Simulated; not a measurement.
# C₂H₆F₂OSi: single points with varied inputs

Aim: run C₂H₆F₂OSi under a spread of inputs, and see what each costs and gives.

Computed with an electronic-structure code, Gaussian basis. Level: the settings change from run to run.

### Step 1. The geometry

The structure was relaxed beforehand with PBE0-D4 in a triple-zeta def2 set.

SMILES `CC[Si](O)(F)F`, 12 atoms, charge 0, spin multiplicity 1.

Atoms are counted from 1 here; the program's logs count them from 0.

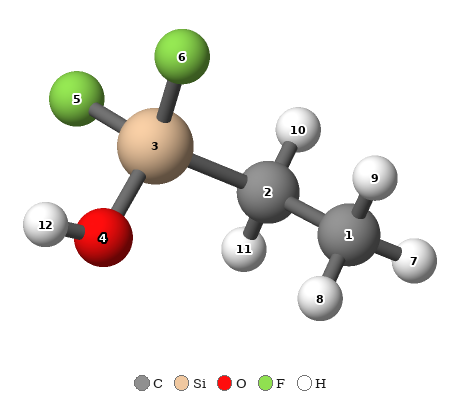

The geometry (carbon grey, silicon light orange, oxygen red, fluorine green, hydrogen white); atoms are numbered from 1 in the order of the file.

### Step 2. PBE-QIDH/cc-pVDZ

This run has charge +1, multiplicity 2.

File in.yaml:

```yaml
crystal:
  periodic: [false, false, false]
  atoms:
    - {symbol: C, position_ang: [-0.286550, -0.949829, 1.268998]}
    - {symbol: C, position_ang: [0.705656, -0.564449, 0.171533]}
    - {symbol: Si, position_ang: [0.204406, 0.911159, -0.802270]}
    - {symbol: O, position_ang: [-1.216645, 0.632001, -1.532470]}
    - {symbol: F, position_ang: [1.309284, 1.290281, -1.881042]}
    - {symbol: F, position_ang: [0.085843, 2.200340, 0.123321]}
    - {symbol: H, position_ang: [0.057829, -1.828105, 1.818898]}
    - {symbol: H, position_ang: [-1.268103, -1.181869, 0.851025]}
    - {symbol: H, position_ang: [-0.418276, -0.139555, 1.989450]}
    - {symbol: H, position_ang: [1.693967, -0.359665, 0.596933]}
    - {symbol: H, position_ang: [0.845555, -1.393332, -0.530530]}
    - {symbol: H, position_ang: [-1.635965, 1.328021, -2.039946]}
basis:
  gaussian: {orbitals: cc-pVDZ}
total_charge: 1
magnetization: {spin_polarized: true, initial_magnetization: 1}
hamiltonian: {xc: {name: PBE-QIDH}}
```

Command:

```bash
> dft run in.yaml --threads 4 --pin off --events-out ev --progress --plain --max-ram 10444MiB
```

Standard output:

```text
Functional definition: PBE-QIDH
  name "PBE-QIDH"
  cite "Brémond, Sancho-García, Pérez-Jiménez & Adamo, J. Chem. Phys. 141, 031101 (2014) doi:10.1063/1.4890314"
  cite "Perdew, Burke & Ernzerhof, Phys. Rev. Lett. 77, 3865 (1996) doi:10.1103/PhysRevLett.77.3865"
  parameter a = 3^(-1/3)
  parameter c = 1/3
  exchange = (1 - a)*pbe_x + a*exact_x
  correlation = (1 - c)*pbe_c + c*(mp2_os + mp2_ss)
1086 factors; integrals over basis functions are off by at most 9.9e-4 eV
mean field evaluation 1: about -17486.9573 eV, gradient 4.8e1 eV
mean field evaluation 2: about -17487.0621 eV, gradient 4.8e1 eV
mean field evaluation 4: about -17494.9839 eV, gradient 3.1e0 eV
mean field evaluation 8: about -17495.1116 eV, gradient 4.7e-1 eV
mean field evaluation 16: about -17495.1308 eV, gradient 2.0e-2 eV
mean field evaluation 32: about -17495.1308 eV, gradient 2.3e-5 eV
mean field -17495.13081950 eV, -642.9341989910 hartree, gradient 6.3e-6 eV, S^2 0.757084; 5 other end points of the search recorded, 0 dependent functions left out
10 core orbitals not correlated: weight in the atoms' cores, before any rotation towards them, 1.000 or more for the frozen orbitals, at most 0.000 for the correlated occupied ones
reference -17495.13082947 eV, -642.9341993572 hartree; 19, 18 occupied and 89, 90 virtual orbitals, 1086 factors
second order -28.49041282 eV of doubles, -0.00000000 eV of singles
Total energy: -17504.62763374 eV, -643.2832004771 hartree
```

It took 8 s on 4 threads of Arm Neoverse V2, shared host.

⟨S²⟩ 0.757.

### Step 3. revPBE/def2-SVPD

This run has finite nuclei, a point charge of 1.00 e beside it, relativity set to none, high accuracy.

Edit in.yaml of step 2 so:

```diff
@@ -16,5 +16,4 @@
 basis:
-  gaussian: {orbitals: cc-pVDZ}
-total_charge: 1
-magnetization: {spin_polarized: true, initial_magnetization: 1}
-hamiltonian: {xc: {name: PBE-QIDH}}
+  gaussian: {orbitals: def2-SVPD, nuclear_model: gaussian, point_charges: [{charge: 1.00, position_ang: [4.255, -0.530, 0.846]}]}
+hamiltonian: {xc: {name: revPBE}, pseudopotentials: {relativity: none}}
+accuracy: high
```

Launched as before.

Standard output:

```text
Functional definition: revPBE
  name "revPBE"
  cite "Zhang & Yang, Phys. Rev. Lett. 80, 890 (1998) doi:10.1103/PhysRevLett.80.890"
  cite "Perdew, Burke & Ernzerhof, Phys. Rev. Lett. 77, 3865 (1996) doi:10.1103/PhysRevLett.77.3865"
  parameter kappa = 1.245
  parameter beta = 0.06672455060314922
  exchange = pbe_x(kappa = kappa, mu = beta*pi^2/3)
  correlation = pbe_c(beta = beta)
3592 factors; integrals over basis functions are off by at most 3.6e-9 eV
mean field evaluation 1: about -17506.2218 eV, gradient 8.8e1 eV
mean field evaluation 2: about -17422.5659 eV, gradient 1.8e2 eV
mean field evaluation 4: about -17520.9413 eV, gradient 1.3e1 eV
mean field evaluation 8: about -17521.4603 eV, gradient 2.2e-1 eV
mean field evaluation 16: about -17521.4613 eV, gradient 2.0e-4 eV
mean field -17521.46134846 eV, -643.9018280827 hartree, gradient 3.1e-8 eV, S^2 0.000000; 0 other end points of the search recorded, 0 dependent functions left out
reference -17521.46135410 eV, -643.9018282901 hartree; 29, 29 occupied and 152, 152 virtual orbitals, 3592 factors
Total energy: -17521.46135410 eV, -643.9018282901 hartree
```

Wall time 7 s (4 threads of Arm Neoverse V2, shared host); peak memory 0.9 GiB.

### Step 4. PBE/aug-pcseg-2

Options: unrestricted orbitals, density fitting with cc-pVTZ-jkfit, a grid of angular degree 11, a point charge of 0.50 e beside it, D3(BJ) with three-body dispersion.

Edit in.yaml of step 3 so:

```diff
@@ -16,4 +16,5 @@
 basis:
-  gaussian: {orbitals: def2-SVPD, nuclear_model: gaussian, point_charges: [{charge: 1.00, position_ang: [4.255, -0.530, 0.846]}]}
-hamiltonian: {xc: {name: revPBE}, pseudopotentials: {relativity: none}}
-accuracy: high
+  gaussian: {orbitals: aug-pcseg-2, fitting: {mean_field: cc-pVTZ-jkfit}, final_grid: {core_spheres: 5, valence_spheres: 4, degree: 11}, point_charges: [{charge: 0.50, position_ang: [4.302, 0.492, -0.255]}]}
+magnetization: {spin_polarized: true, initial_magnetization: 0}
+hamiltonian: {xc: {name: PBE}, dispersion: d3bjatm}
+output: {forces: true}
```

Launched as before.

Standard output:

```text
Functional definition: PBE
  name "PBE"
  cite "Perdew, Burke & Ernzerhof, Phys. Rev. Lett. 77, 3865 (1996) doi:10.1103/PhysRevLett.77.3865"
  parent pbe
  parameter kappa = 0.804
  parameter beta = 0.06672455060314922
  exchange = pbe_x(kappa = kappa, mu = beta*pi^2/3)
  correlation = pbe_c(beta = beta)
696 factors; integrals over basis functions are off by at most 8.1e-1 eV
mean field evaluation 1: about -17506.2732 eV, gradient 7.3e1 eV
mean field evaluation 2: about -17429.5200 eV, gradient 1.4e2 eV
mean field evaluation 4: about -17525.5677 eV, gradient 1.7e1 eV
mean field evaluation 8: about -17526.3581 eV, gradient 9.5e-2 eV
mean field evaluation 16: about -17526.3938 eV, gradient 5.1e-3 eV
mean field -17526.39375711 eV, -644.0830907574 hartree, gradient 2.1e-5 eV, S^2 0.000000; 0 other end points of the search recorded, 0 dependent functions left out
the calculation of the forces begins
reference -17526.39382617 eV, -644.0830932953 hartree; 29, 29 occupied and 389, 389 virtual orbitals, 696 factors
Total energy: -17526.63114626 eV, -644.0918146478 hartree
Atom 0 at    -0.286550    -0.949829     1.268998 Å, force     0.129558     0.090772    -0.058637 eV/Å
Atom 1 at     0.705656    -0.564449     0.171533 Å, force    -0.210592    -0.050075    -0.199681 eV/Å
Atom 2 at     0.204406     0.911159    -0.802270 Å, force    -0.589447    -0.237743     0.298316 eV/Å
Atom 3 at    -1.216645     0.632001    -1.532470 Å, force     0.177448    -0.379589     0.255512 eV/Å
Atom 4 at     1.309284     1.290281    -1.881042 Å, force     0.834114     0.103609    -0.483060 eV/Å
Atom 5 at     0.085843     2.200340     0.123321 Å, force     0.014482     0.421389     0.364160 eV/Å
Atom 6 at     0.057829    -1.828105     1.818898 Å, force     0.036732    -0.173936     0.110547 eV/Å
Atom 7 at    -1.268103    -1.181869     0.851025 Å, force    -0.243518    -0.098636    -0.060586 eV/Å
Atom 8 at    -0.418276    -0.139555     1.989450 Å, force     0.010491     0.147151     0.205046 eV/Å
Atom 9 at     1.693967    -0.359665     0.596933 Å, force     0.308789     0.048721     0.210753 eV/Å
Atom 10 at     0.845555    -1.393332    -0.530530 Å, force     0.002481    -0.180992    -0.163444 eV/Å
Atom 11 at    -1.635965     1.328021    -2.039946 Å, force    -0.433305     0.277454    -0.427448 eV/Å
Dipole moment:    -0.357170    -0.213260     0.041915 e Å
```

Run time: 5.5 s. Hardware: 4 threads of Arm Neoverse V2, shared host; peak memory 0.99 GiB.

Largest force 0.969 eV/Å, dipole 2.01 D, ⟨S²⟩ 0.000.

### Step 5. wPBEh/6-31++G**

Options: atoms shaken by 0.03 Å.

File in.yaml:

```yaml
crystal:
  periodic: [false, false, false]
  atoms:
    - {symbol: C, position_ang: [-0.280055, -0.921318, 1.304320]}
    - {symbol: C, position_ang: [0.733317, -0.598817, 0.166268]}
    - {symbol: Si, position_ang: [0.238329, 0.909832, -0.796024]}
    - {symbol: O, position_ang: [-1.203652, 0.620613, -1.517939]}
    - {symbol: F, position_ang: [1.254935, 1.337683, -1.882888]}
    - {symbol: F, position_ang: [0.094753, 2.226772, 0.138998]}
    - {symbol: H, position_ang: [0.064254, -1.824029, 1.832629]}
    - {symbol: H, position_ang: [-1.206729, -1.218917, 0.858111]}
    - {symbol: H, position_ang: [-0.415063, -0.173616, 2.003061]}
    - {symbol: H, position_ang: [1.698037, -0.340222, 0.574151]}
    - {symbol: H, position_ang: [0.871063, -1.438855, -0.522079]}
    - {symbol: H, position_ang: [-1.626454, 1.308927, -2.084791]}
basis:
  gaussian: {orbitals: "6-31++G**"}
hamiltonian: {xc: {name: wPBEh}}
output: {forces: true}
```

Launched as before.

Standard output:

```text
Functional definition: wPBEh
  name "wPBEh"
  cite "Heyd, Scuseria & Ernzerhof, J. Chem. Phys. 118, 8207 (2003) doi:10.1063/1.1564060"
  cite "Krukau, Vydrov, Izmaylov & Scuseria, J. Chem. Phys. 125, 224106 (2006) doi:10.1063/1.2404663"
  cite "Heyd & Scuseria, J. Chem. Phys. 120, 7274 (2004) doi:10.1063/1.1668634"
  cite "Ernzerhof & Perdew, J. Chem. Phys. 109, 3313 (1998) doi:10.1063/1.476928"
  cite "Perdew, Burke & Ernzerhof, Phys. Rev. Lett. 77, 3865 (1996) doi:10.1103/PhysRevLett.77.3865"
  parent pbe
  parameter a = 0.25
  parameter omega = 0.11/bohr
  exchange = wpbe_x - a*pbe_x_sr(omega) + a*exact_x_sr(omega)
  correlation = pbe_c
1338 factors; integrals over basis functions are off by at most 1.4e-3 eV
143 factors; integrals over basis functions are off by at most 6.5e-7 eV
mean field evaluation 1: about -17509.0971 eV, gradient 8.6e1 eV
mean field evaluation 2: about -17495.6289 eV, gradient 1.2e2 eV
mean field evaluation 4: about -17523.3243 eV, gradient 6.1e0 eV
mean field evaluation 8: about -17523.6167 eV, gradient 3.2e-1 eV
mean field evaluation 16: about -17523.6169 eV, gradient 1.1e-4 eV
mean field -17523.61689757 eV, -643.9810430516 hartree, gradient 4.9e-5 eV, S^2 0.000000; 0 other end points of the search recorded, 0 dependent functions left out
the calculation of the forces begins
reference -17523.61698893 eV, -643.9810464091 hartree; 29, 29 occupied and 125, 125 virtual orbitals, 1338 factors
Total energy: -17523.61698893 eV, -643.9810464091 hartree
Atom 0 at    -0.280055    -0.921318     1.304320 Å, force     1.457130    -2.522308    -1.864445 eV/Å
Atom 1 at     0.733317    -0.598817     0.166268 Å, force    -0.751049     0.749834     0.285812 eV/Å
Atom 2 at     0.238329     0.909832    -0.796024 Å, force    -1.968829    -0.632797     1.516534 eV/Å
Atom 3 at    -1.203652     0.620613    -1.517939 Å, force    -0.773760     0.793734    -0.768655 eV/Å
Atom 4 at     1.254935     1.337683    -1.882888 Å, force     1.875232     0.616934    -1.709984 eV/Å
Atom 5 at     0.094753     2.226772     0.138998 Å, force     0.087450    -0.198936     0.072863 eV/Å
Atom 6 at     0.064254    -1.824029     1.832629 Å, force     0.055442     0.223352     0.066740 eV/Å
Atom 7 at    -1.206729    -1.218917     0.858111 Å, force    -0.899440     0.078659    -0.207434 eV/Å
Atom 8 at    -0.415063    -0.173616     2.003061 Å, force    -0.294347     1.906734     1.416741 eV/Å
Atom 9 at     1.698037    -0.340222     0.574151 Å, force     0.667444    -0.120417     0.324313 eV/Å
Atom 10 at     0.871063    -1.438855    -0.522079 Å, force    -0.064787    -0.014046     0.079929 eV/Å
Atom 11 at    -1.626454     1.308927    -2.084791 Å, force     0.609515    -0.880743     0.787586 eV/Å
Dipole moment:    -0.078772    -0.238508     0.011362 e Å
```

It took 2.8 s on 4 threads of Arm Neoverse V2, shared host.

Largest force 3.459 eV/Å, dipole 1.21 D.

(Part 1 of 2 ends here.)
